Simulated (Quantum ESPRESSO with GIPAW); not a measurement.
# BaSiO₃: what parts the ¹⁷O shieldings of O(1) and O(3)

BaSiO₃ (space group P2₁2₁2₁, No. 19). Shieldings were computed by the GIPAW method with PBEsol in Quantum ESPRESSO, after the atoms had been relaxed in the given cell. The method adds up four parts: the currents of the core electrons, of the valence electrons as smooth waves, and two corrections for what these waves miss close to the nucleus, one diamagnetic and one paramagnetic.

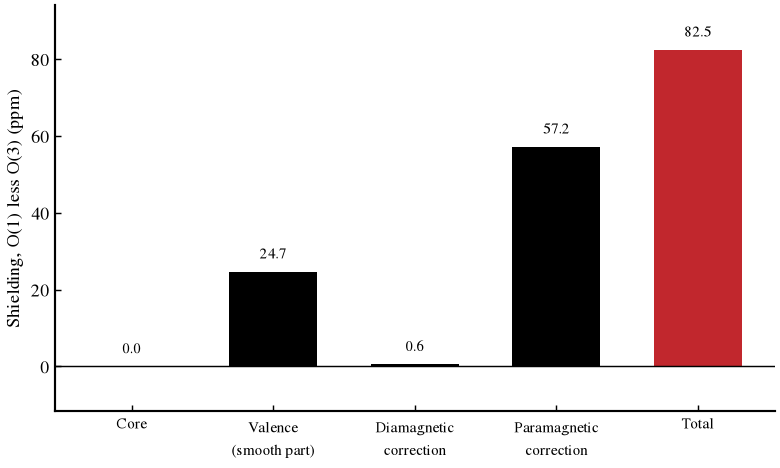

```
site                             neighbours   core  valence  diamagnetic corr. paramagnetic corr. shielding (ppm)
O(3)  one Si and three Ba at 1.62 to 2.98 Å  270.5     16.2               17.5              −237.0             67.2
O(2)  one Si and three Ba at 1.61 to 3.08 Å  270.5     21.0               17.6              −226.0             83.1
O(1)        the bridge Si–O–Si (angle 129°)  270.5     40.9               18.1              −179.8            149.7
```

O(1) is shielded by 82.5 ppm more than O(3). Most of this, 57.2 ppm, comes from the paramagnetic correction. The core, though it shields strongly, is taken from the free atom and drops out of the difference. Paramagnetic currents need empty states that the field can mix in, so they answer to bonding far more than diamagnetic ones do.

Measured cost of this study's runs, whether or not they are used above (PBEsol, BaSiO3, 20 atoms, k-mesh 3×3×1, cutoff 55 Ry), all on 8 MPI ranks of AMD EPYC 7R43 (Zen 3), shared host:

| program | run | wall time |
| --- | --- | --- |
| Quantum ESPRESSO's pw.x | SCF | 4.6 min |
| Quantum ESPRESSO's gipaw.x | NMR shieldings | 15 min |

Each time is that of one step. Some steps read the files of earlier runs, which need not all be listed here.

[This study's Quantum ESPRESSO runs used a patched development version (8.0dev).]
